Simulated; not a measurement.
**RuGe+ (sextet): PBE, BLYP, r2SCAN, B97M-V, PBE0, B3LYP, wB97M-V, B2PLYP over vertical gaps between states, def2-QZVPP**

How well do these functionals follow the top wave-function level for RuGe+ (sextet) over vertical gaps between states?

Program: an electronic-structure code, Gaussian basis. Level of theory: def2-QZVPP, all electrons in the functionals, frozen cores in the correlation of double hybrids and RPA. These are calculated values, not measurements.

Plan: PBE, BLYP, r2SCAN, B97M-V, PBE0, B3LYP, wB97M-V, B2PLYP, at charge 1, sextet; charge 1, quartet; charge 1, octet.

6 further runs of the same task are left out: 6 set aside as unsound or not needed.

### Step 1. The system

The geometry is a PBE0/def2-TZVP stationary point (not a proven minimum). No spin-orbit coupling is included. Elements past krypton take def2 core potentials. The filled d shell of Ge may be among the frozen orbitals whatever the setting's name suggests.

2 atoms, charge 1, spin multiplicity 6.

Atoms are counted from 1 here; the program's logs count them from 0.

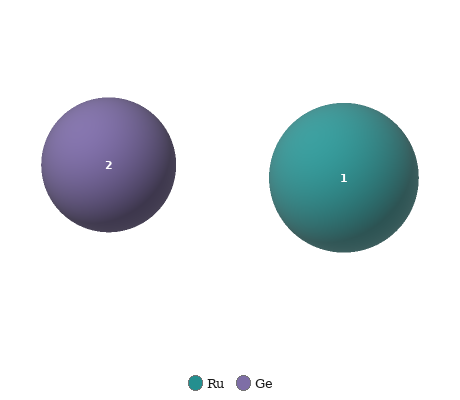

The structure; ruthenium teal, germanium purple; atoms are numbered from 1 in the order of the file.

No dispersion term is added; B97M-V, wB97M-V hold VV10 nonlocal correlation. B3LYP takes the VWN-RPA correlation.

The geometry shown and the zero of energy belong to the point charge 1, sextet. The yardstick, RCCSD(T), and other wave-function levels (R restricted, U unrestricted, valence and pair active spaces) come from earlier runs.

### Step 2. PBE, charge 1, sextet

Contents of in.yaml:

```yaml
crystal:
  periodic: [false, false, false]
  atoms:
    - {symbol: Ru, position_ang: [0.000000, 0.000000, 0.000000]}
    - {symbol: Ge, position_ang: [0.000000, 0.000000, 2.528800]}
basis:
  gaussian: {orbitals: "def2-QZVPP.json"}
total_charge: 1
magnetization: {spin_polarized: true, initial_magnetization: 5}
hamiltonian: {xc: {name: PBE}}
output: {orbitals: {seedname: orbitals}}
```

On the command line:

```
dft run in.yaml --threads 2 --pin off --events-out ev --progress --plain --max-ram 15360MiB --backend cuda --devices 0, --max-vram 18GiB
```

Standard output:

```text
Functional definition: PBE
  name "PBE"
  cite "Perdew, Burke & Ernzerhof, Phys. Rev. Lett. 77, 3865 (1996) doi:10.1103/PhysRevLett.77.3865"
  parent pbe
  parameter kappa = 0.804
  parameter beta = 0.06672455060314922
  exchange = pbe_x(kappa = kappa, mu = beta*pi^2/3)
  correlation = pbe_c(beta = beta)
892 factors; their error is unknown
mean field evaluation 1: about -59066.6946 eV, gradient 6.3e1 eV
mean field evaluation 2: about -58782.9692 eV, gradient 1.6e2 eV
mean field evaluation 4: about -59081.5803 eV, gradient 2.0e1 eV
mean field evaluation 8: about -59083.5735 eV, gradient 4.0e-1 eV
mean field evaluation 16: about -59083.5645 eV, gradient 9.1e-4 eV
mean field evaluation 32: about -59083.4345 eV, gradient 1.2e-3 eV
mean field evaluation 64: about -59083.4245 eV, gradient 4.7e-4 eV
mean field evaluation 96: about -59083.4248 eV, gradient 1.2e-2 eV
mean field evaluation 128: about -59083.0564 eV, gradient 1.0e0 eV
mean field -59083.56448964 eV, -2171.2809467160 hartree, gradient 7.1e-6 eV, S^2 8.760927; 10 other end points of the search recorded, 0 dependent functions left out
reference -59083.56453223 eV, -2171.2809482810 hartree; 26, 21 occupied and 151, 156 virtual orbitals, 892 factors
Total energy: -59083.56453223 eV, -2171.2809482810 hartree
```

Run time: 31 s. Hardware: 1 × H100 (card shared with other runs) with 2 threads of AMD EPYC 7R13, shared host; peak host memory 0.84 GiB.

From the report: ⟨S²⟩ of the determinant 8.761 (pure sextet: 8.75).

### Step 3. PBE, charge 1, quartet

in.yaml: that of step 2 with these lines changed.

```diff
@@ -8,3 +8,3 @@
 total_charge: 1
-magnetization: {spin_polarized: true, initial_magnetization: 5}
+magnetization: {spin_polarized: true, initial_magnetization: 3}
 hamiltonian: {xc: {name: PBE}}
```

The command is unchanged.

Standard output (excerpt; [...] marks lines left out):

```text
Functional definition: PBE
  name "PBE"
  cite "Perdew, Burke & Ernzerhof, Phys. Rev. Lett. 77, 3865 (1996) doi:10.1103/PhysRevLett.77.3865"
  parent pbe
[...]
892 factors; their error is unknown
[...]
mean field -59085.13088789 eV, -2171.3385107897 hartree, gradient 5.6e-6 eV, S^2 3.883142; 9 other end points of the search recorded, 0 dependent functions left out
reference -59085.13093085 eV, -2171.3385123685 hartree; 25, 22 occupied and 152, 155 virtual orbitals, 892 factors
Total energy: -59085.13093085 eV, -2171.3385123685 hartree
```

Wall time 17 s (1 × H100 (card shared with other runs) with 2 threads of AMD EPYC 7R13, shared host); peak host memory 0.86 GiB.

From the report: ⟨S²⟩ of the determinant 3.883 (pure quartet: 3.75).

From charge 1, sextet: -1.566 eV.

### Step 4. PBE, charge 1, octet

in.yaml: that of step 3 with these lines changed.

```diff
@@ -8,3 +8,3 @@
 total_charge: 1
-magnetization: {spin_polarized: true, initial_magnetization: 3}
+magnetization: {spin_polarized: true, initial_magnetization: 7}
 hamiltonian: {xc: {name: PBE}}
```

Same command.

Standard output (excerpt; [...] marks lines left out):

```text
Functional definition: PBE
  name "PBE"
  cite "Perdew, Burke & Ernzerhof, Phys. Rev. Lett. 77, 3865 (1996) doi:10.1103/PhysRevLett.77.3865"
  parent pbe
[...]
892 factors; their error is unknown
[...]
mean field -59080.91866224 eV, -2171.1837143524 hartree, gradient 5.7e-7 eV, S^2 15.753246; 15 other end points of the search recorded, 0 dependent functions left out
reference -59080.91870263 eV, -2171.1837158365 hartree; 27, 20 occupied and 150, 157 virtual orbitals, 892 factors
Total energy: -59080.91870263 eV, -2171.1837158365 hartree
```

Run time: 9 s. Hardware: 1 × H100 (card shared with other runs) with 2 threads of AMD EPYC 7R13, shared host; peak host memory 0.85 GiB.

From the report: ⟨S²⟩ of the determinant 15.753 (pure octet: 15.75).

From charge 1, sextet: +2.646 eV.

### Step 5. BLYP, charge 1, sextet

in.yaml: that of step 4 with these lines changed.

```diff
@@ -8,4 +8,3 @@
 total_charge: 1
-magnetization: {spin_polarized: true, initial_magnetization: 7}
-hamiltonian: {xc: {name: PBE}}
-output: {orbitals: {seedname: orbitals}}
+magnetization: {spin_polarized: true, initial_magnetization: 5}
+hamiltonian: {xc: {name: BLYP}}
```

Launched as before.

Standard output (excerpt; [...] marks lines left out):

```text
Functional definition: BLYP
  name "BLYP"
  cite "Becke, Phys. Rev. A 38, 3098 (1988) doi:10.1103/PhysRevA.38.3098"
  cite "Lee, Yang & Parr, Phys. Rev. B 37, 785 (1988) doi:10.1103/PhysRevB.37.785"
[...]
892 factors; their error is unknown
[...]
mean field -59092.69411656 eV, -2171.6164543169 hartree, gradient 9.2e-7 eV, S^2 8.761096; 13 other end points of the search recorded, 0 dependent functions left out
reference -59092.69438359 eV, -2171.6164641301 hartree; 26, 21 occupied and 151, 156 virtual orbitals, 892 factors
Total energy: -59092.69438359 eV, -2171.6164641301 hartree
```

Wall time 28 s (1 × H100 (card shared with other runs) with 2 threads of AMD EPYC 7R13, shared host); peak host memory 0.88 GiB.

From the report: ⟨S²⟩ of the determinant 8.761 (pure sextet: 8.75).

### Step 6. BLYP, charge 1, quartet

in.yaml: that of step 5 with these lines changed.

```diff
@@ -8,3 +8,3 @@
 total_charge: 1
-magnetization: {spin_polarized: true, initial_magnetization: 5}
+magnetization: {spin_polarized: true, initial_magnetization: 3}
 hamiltonian: {xc: {name: BLYP}}
```

Launched as before.

Standard output (excerpt; [...] marks lines left out):

```text
Functional definition: BLYP
  name "BLYP"
  cite "Becke, Phys. Rev. A 38, 3098 (1988) doi:10.1103/PhysRevA.38.3098"
  cite "Lee, Yang & Parr, Phys. Rev. B 37, 785 (1988) doi:10.1103/PhysRevB.37.785"
[...]
892 factors; their error is unknown
[...]
mean field -59094.35037941 eV, -2171.6773208541 hartree, gradient 8.2e-6 eV, S^2 3.857614; 12 other end points of the search recorded, 0 dependent functions left out
reference -59094.35064839 eV, -2171.6773307389 hartree; 25, 22 occupied and 152, 155 virtual orbitals, 892 factors
Total energy: -59094.35064839 eV, -2171.6773307389 hartree
```

Wall time 8 s (1 × H100 (card shared with other runs) with 2 threads of AMD EPYC 7R13, shared host); peak host memory 0.86 GiB.

From the report: ⟨S²⟩ of the determinant 3.858 (pure quartet: 3.75).

From charge 1, sextet: -1.656 eV.

### Step 7. BLYP, charge 1, octet

in.yaml: that of step 6 with these lines changed.

```diff
@@ -8,3 +8,3 @@
 total_charge: 1
-magnetization: {spin_polarized: true, initial_magnetization: 3}
+magnetization: {spin_polarized: true, initial_magnetization: 7}
 hamiltonian: {xc: {name: BLYP}}
```

Same command.

Standard output (excerpt; [...] marks lines left out):

```text
Functional definition: BLYP
  name "BLYP"
  cite "Becke, Phys. Rev. A 38, 3098 (1988) doi:10.1103/PhysRevA.38.3098"
  cite "Lee, Yang & Parr, Phys. Rev. B 37, 785 (1988) doi:10.1103/PhysRevB.37.785"
[...]
892 factors; their error is unknown
[...]
mean field -59089.79212532 eV, -2171.5098081059 hartree, gradient 3.4e-6 eV, S^2 15.752526; 12 other end points of the search recorded, 0 dependent functions left out
reference -59089.79238745 eV, -2171.5098177389 hartree; 27, 20 occupied and 150, 157 virtual orbitals, 892 factors
Total energy: -59089.79238745 eV, -2171.5098177389 hartree
```

It took 15 s on 1 × H100 (card shared with other runs) with 2 threads of AMD EPYC 7R13, shared host; peak host memory 0.83 GiB.

From the report: ⟨S²⟩ of the determinant 15.753 (pure octet: 15.75).

From charge 1, sextet: +2.902 eV.

### Step 8. r2SCAN, charge 1, sextet

in.yaml: that of step 7 with these lines changed.

```diff
@@ -8,3 +8,3 @@
 total_charge: 1
-magnetization: {spin_polarized: true, initial_magnetization: 7}
-hamiltonian: {xc: {name: BLYP}}
+magnetization: {spin_polarized: true, initial_magnetization: 5}
+hamiltonian: {xc: {name: r2SCAN}}
```

Same command.

Standard output (excerpt; [...] marks lines left out):

```text
Functional definition: r2SCAN
  name "r2SCAN"
  cite "Furness, Kaplan, Ning, Perdew & Sun, J. Phys. Chem. Lett. 11, 8208 (2020) doi:10.1021/acs.jpclett.0c02405"
  cite "Furness, Kaplan, Ning, Perdew & Sun, J. Phys. Chem. Lett. 11, 9248 (2020) doi:10.1021/acs.jpclett.0c03077"
  parent r2scan
[...]
892 factors; their error is unknown
[...]
mean field -59092.26087400 eV, -2171.6005329465 hartree, gradient 6.0e-6 eV, S^2 8.775751; 9 other end points of the search recorded, 0 dependent functions left out
reference -59092.26089208 eV, -2171.6005336110 hartree; 26, 21 occupied and 151, 156 virtual orbitals, 892 factors
Total energy: -59092.26089208 eV, -2171.6005336110 hartree
```

Wall time 19 s (1 × H100 (card shared with other runs) with 2 threads of AMD EPYC 7R13, shared host); peak host memory 0.89 GiB.

From the report: ⟨S²⟩ of the determinant 8.776 (pure sextet: 8.75).

### Step 9. r2SCAN, charge 1, quartet

in.yaml: that of step 8 with these lines changed.

```diff
@@ -8,3 +8,3 @@
 total_charge: 1
-magnetization: {spin_polarized: true, initial_magnetization: 5}
+magnetization: {spin_polarized: true, initial_magnetization: 3}
 hamiltonian: {xc: {name: r2SCAN}}
```

Launched as before.

Standard output (excerpt; [...] marks lines left out):

```text
Functional definition: r2SCAN
  name "r2SCAN"
  cite "Furness, Kaplan, Ning, Perdew & Sun, J. Phys. Chem. Lett. 11, 8208 (2020) doi:10.1021/acs.jpclett.0c02405"
  cite "Furness, Kaplan, Ning, Perdew & Sun, J. Phys. Chem. Lett. 11, 9248 (2020) doi:10.1021/acs.jpclett.0c03077"
  parent r2scan
[...]
892 factors; their error is unknown
[...]
mean field -59093.49405960 eV, -2171.6458516813 hartree, gradient 5.7e-6 eV, S^2 3.980040; 13 other end points of the search recorded, 0 dependent functions left out
reference -59093.49407910 eV, -2171.6458523979 hartree; 25, 22 occupied and 152, 155 virtual orbitals, 892 factors
Total energy: -59093.49407910 eV, -2171.6458523979 hartree
```

It took 15 s on 1 × H100 (card shared with other runs) with 2 threads of AMD EPYC 7R13, shared host; peak host memory 0.89 GiB.

From the report: ⟨S²⟩ of the determinant 3.980 (pure quartet: 3.75).

From charge 1, sextet: -1.233 eV.

### Step 10. r2SCAN, charge 1, octet

in.yaml: that of step 9 with these lines changed.

```diff
@@ -8,3 +8,3 @@
 total_charge: 1
-magnetization: {spin_polarized: true, initial_magnetization: 3}
+magnetization: {spin_polarized: true, initial_magnetization: 7}
 hamiltonian: {xc: {name: r2SCAN}}
```

The command is unchanged.

Standard output (excerpt; [...] marks lines left out):

```text
Functional definition: r2SCAN
  name "r2SCAN"
  cite "Furness, Kaplan, Ning, Perdew & Sun, J. Phys. Chem. Lett. 11, 8208 (2020) doi:10.1021/acs.jpclett.0c02405"
  cite "Furness, Kaplan, Ning, Perdew & Sun, J. Phys. Chem. Lett. 11, 9248 (2020) doi:10.1021/acs.jpclett.0c03077"
  parent r2scan
[...]
892 factors; their error is unknown
[...]
mean field -59089.96716301 eV, -2171.5162406224 hartree, gradient 2.7e-6 eV, S^2 15.761416; 15 other end points of the search recorded, 0 dependent functions left out
reference -59089.96718038 eV, -2171.5162412605 hartree; 27, 20 occupied and 150, 157 virtual orbitals, 892 factors
Total energy: -59089.96718038 eV, -2171.5162412605 hartree
```

It took 21 s on 1 × H100 (card shared with other runs) with 2 threads of AMD EPYC 7R13, shared host; peak host memory 0.88 GiB.

From the report: ⟨S²⟩ of the determinant 15.761 (pure octet: 15.75).

From charge 1, sextet: +2.294 eV.

### Step 11. B97M-V, charge 1, sextet

in.yaml: that of step 10 with these lines changed.

```diff
@@ -8,3 +8,3 @@
 total_charge: 1
-magnetization: {spin_polarized: true, initial_magnetization: 7}
-hamiltonian: {xc: {name: r2SCAN}}
+magnetization: {spin_polarized: true, initial_magnetization: 5}
+hamiltonian: {xc: {name: B97M-V}}
```

The command is unchanged.

Standard output (excerpt; [...] marks lines left out):

```text
Functional definition: B97M-V
  name "B97M-V"
  cite "Mardirossian & Head-Gordon, J. Chem. Phys. 142, 074111 (2015) doi:10.1063/1.4907719"
  cite "Becke, J. Chem. Phys. 107, 8554 (1997) doi:10.1063/1.475007"
  cite "Vydrov & Van Voorhis, J. Chem. Phys. 133, 244103 (2010) doi:10.1063/1.3521275"
  # Of w^i u^j: cxij and so on, Table III.
[...]
  gx(w, u) = cx00 + cx01*u + cx02*u^2 + (cx10 + cx11*u)*w
  gss(w, u) = css00 + css02*u^2 + css10*w + (css32*w^3 + css42*w^4)*u^2
  gos(w, u) = cos00 + cos01*u + cos03*u^3 + cos10*w + cos32*w^3*u^2
[...]
      + integral(e_c_pw_mod_opposite_spin*gos(b97_w_opposite, b97_u_opposite)) + vv10(b, c)
892 factors; their error is unknown
[...]
mean field -59080.72913744 eV, -2171.1767494445 hartree, gradient 3.5e-6 eV, S^2 8.763009; 19 other end points of the search recorded, 0 dependent functions left out
reference -59080.72919588 eV, -2171.1767515921 hartree; 26, 21 occupied and 151, 156 virtual orbitals, 892 factors
Total energy: -59080.72919588 eV, -2171.1767515921 hartree
```

Wall time 69 s (1 × H100 (card shared with other runs) with 2 threads of AMD EPYC 7R13, shared host); peak host memory 0.97 GiB.

From the report: ⟨S²⟩ of the determinant 8.763 (pure sextet: 8.75).

### Step 12. B97M-V, charge 1, quartet

in.yaml: that of step 11 with these lines changed.

```diff
@@ -8,3 +8,3 @@
 total_charge: 1
-magnetization: {spin_polarized: true, initial_magnetization: 5}
+magnetization: {spin_polarized: true, initial_magnetization: 3}
 hamiltonian: {xc: {name: B97M-V}}
```

The command is unchanged.

Standard output (excerpt; [...] marks lines left out):

```text
Functional definition: B97M-V
  name "B97M-V"
  cite "Mardirossian & Head-Gordon, J. Chem. Phys. 142, 074111 (2015) doi:10.1063/1.4907719"
  cite "Becke, J. Chem. Phys. 107, 8554 (1997) doi:10.1063/1.475007"
  cite "Vydrov & Van Voorhis, J. Chem. Phys. 133, 244103 (2010) doi:10.1063/1.3521275"
  # Of w^i u^j: cxij and so on, Table III.
[...]
  gx(w, u) = cx00 + cx01*u + cx02*u^2 + (cx10 + cx11*u)*w
  gss(w, u) = css00 + css02*u^2 + css10*w + (css32*w^3 + css42*w^4)*u^2
  gos(w, u) = cos00 + cos01*u + cos03*u^3 + cos10*w + cos32*w^3*u^2
[...]
      + integral(e_c_pw_mod_opposite_spin*gos(b97_w_opposite, b97_u_opposite)) + vv10(b, c)
892 factors; their error is unknown
[...]
mean field -59081.86008306 eV, -2171.2183109294 hartree, gradient 1.6e-5 eV, S^2 3.922714; 20 other end points of the search recorded, 0 dependent functions left out
reference -59081.86014331 eV, -2171.2183131435 hartree; 25, 22 occupied and 152, 155 virtual orbitals, 892 factors
Total energy: -59081.86014331 eV, -2171.2183131435 hartree
```

Run time: 36 s. Hardware: 1 × H100 (card shared with other runs) with 2 threads of AMD EPYC 7R13, shared host; peak host memory 0.99 GiB.

From the report: ⟨S²⟩ of the determinant 3.923 (pure quartet: 3.75).

From charge 1, sextet: -1.131 eV.

### Step 13. B97M-V, charge 1, octet

in.yaml: that of step 12 with these lines changed.

```diff
@@ -8,3 +8,3 @@
 total_charge: 1
-magnetization: {spin_polarized: true, initial_magnetization: 3}
+magnetization: {spin_polarized: true, initial_magnetization: 7}
 hamiltonian: {xc: {name: B97M-V}}
```

The command is unchanged.

Standard output (excerpt; [...] marks lines left out):

```text
Functional definition: B97M-V
  name "B97M-V"
  cite "Mardirossian & Head-Gordon, J. Chem. Phys. 142, 074111 (2015) doi:10.1063/1.4907719"
  cite "Becke, J. Chem. Phys. 107, 8554 (1997) doi:10.1063/1.475007"
  cite "Vydrov & Van Voorhis, J. Chem. Phys. 133, 244103 (2010) doi:10.1063/1.3521275"
  # Of w^i u^j: cxij and so on, Table III.
[...]
  gx(w, u) = cx00 + cx01*u + cx02*u^2 + (cx10 + cx11*u)*w
  gss(w, u) = css00 + css02*u^2 + css10*w + (css32*w^3 + css42*w^4)*u^2
  gos(w, u) = cos00 + cos01*u + cos03*u^3 + cos10*w + cos32*w^3*u^2
[...]
      + integral(e_c_pw_mod_opposite_spin*gos(b97_w_opposite, b97_u_opposite)) + vv10(b, c)
892 factors; their error is unknown
[...]
mean field -59078.31467354 eV, -2171.0880195326 hartree, gradient 7.5e-6 eV, S^2 15.754231; 13 other end points of the search recorded, 0 dependent functions left out
reference -59078.31472675 eV, -2171.0880214880 hartree; 27, 20 occupied and 150, 157 virtual orbitals, 892 factors
Total energy: -59078.31472675 eV, -2171.0880214880 hartree
```

Wall time 49 s (1 × H100 (card shared with other runs) with 2 threads of AMD EPYC 7R13, shared host); peak host memory 0.96 GiB.

From the report: ⟨S²⟩ of the determinant 15.754 (pure octet: 15.75).

From charge 1, sextet: +2.414 eV.

### Step 14. PBE0, charge 1, sextet

in.yaml: that of step 13 with these lines changed.

```diff
@@ -8,3 +8,4 @@
 total_charge: 1
-magnetization: {spin_polarized: true, initial_magnetization: 7}
-hamiltonian: {xc: {name: B97M-V}}
+magnetization: {spin_polarized: true, initial_magnetization: 5}
+hamiltonian: {xc: {name: PBE0}}
+output: {orbitals: {seedname: orbitals}}
```

The command is unchanged.

Standard output (excerpt; [...] marks lines left out):

```text
Functional definition: PBE0
  name "PBE0"
  cite "Adamo & Barone, J. Chem. Phys. 110, 6158 (1999) doi:10.1063/1.478522"
  cite "Perdew, Burke & Ernzerhof, Phys. Rev. Lett. 77, 3865 (1996) doi:10.1103/PhysRevLett.77.3865"
  parent pbe
[...]
1021 factors; their error is unknown
[...]
mean field -59084.09116526 eV, -2171.3003016879 hartree, gradient 8.2e-7 eV, S^2 8.764059; 6 other end points of the search recorded, 0 dependent functions left out
reference -59084.09119848 eV, -2171.3003029087 hartree; 26, 21 occupied and 151, 156 virtual orbitals, 1021 factors
Total energy: -59084.09119848 eV, -2171.3003029087 hartree
```

Run time: 13 s. Hardware: 1 × H100 (card shared with other runs) with 2 threads of AMD EPYC 7R13, shared host; peak host memory 0.87 GiB.

From the report: ⟨S²⟩ of the determinant 8.764 (pure sextet: 8.75).

### Step 15. PBE0, charge 1, quartet

in.yaml: that of step 14 with these lines changed.

```diff
@@ -8,3 +8,3 @@
 total_charge: 1
-magnetization: {spin_polarized: true, initial_magnetization: 5}
+magnetization: {spin_polarized: true, initial_magnetization: 3}
 hamiltonian: {xc: {name: PBE0}}
```

The command is unchanged.

Standard output:

```text
Functional definition: PBE0
  name "PBE0"
  cite "Adamo & Barone, J. Chem. Phys. 110, 6158 (1999) doi:10.1063/1.478522"
  cite "Perdew, Burke & Ernzerhof, Phys. Rev. Lett. 77, 3865 (1996) doi:10.1103/PhysRevLett.77.3865"
  parent pbe
  parameter a = 0.25
  parameter kappa = 0.804
  parameter beta = 0.06672455060314922
  exchange = (1 - a)*pbe_x(kappa = kappa, mu = beta*pi^2/3) + a*exact_x
  correlation = pbe_c(beta = beta)
1021 factors; their error is unknown
mean field evaluation 1: about -59053.6752 eV, gradient 8.0e1 eV
mean field evaluation 2: about -58683.6061 eV, gradient 1.9e2 eV
mean field evaluation 4: about -59036.9015 eV, gradient 9.6e1 eV
mean field evaluation 8: about -59085.0064 eV, gradient 2.1e0 eV
mean field evaluation 16: about -59085.1967 eV, gradient 1.5e-2 eV
mean field evaluation 32: about -59085.1967 eV, gradient 4.1e-6 eV
mean field -59085.19674001 eV, -2171.3409308105 hartree, gradient 4.1e-6 eV, S^2 3.886738; 2 other end points of the search recorded, 0 dependent functions left out
reference -59085.19677313 eV, -2171.3409320276 hartree; 25, 22 occupied and 152, 155 virtual orbitals, 1021 factors
Total energy: -59085.19677313 eV, -2171.3409320276 hartree
```

It took 4.4 s on 1 × H100 (card shared with other runs) with 2 threads of AMD EPYC 7R13, shared host; peak host memory 0.85 GiB.

From the report: ⟨S²⟩ of the determinant 3.887 (pure quartet: 3.75).

From charge 1, sextet: -1.106 eV.

(Continued in part 2 of 2.)
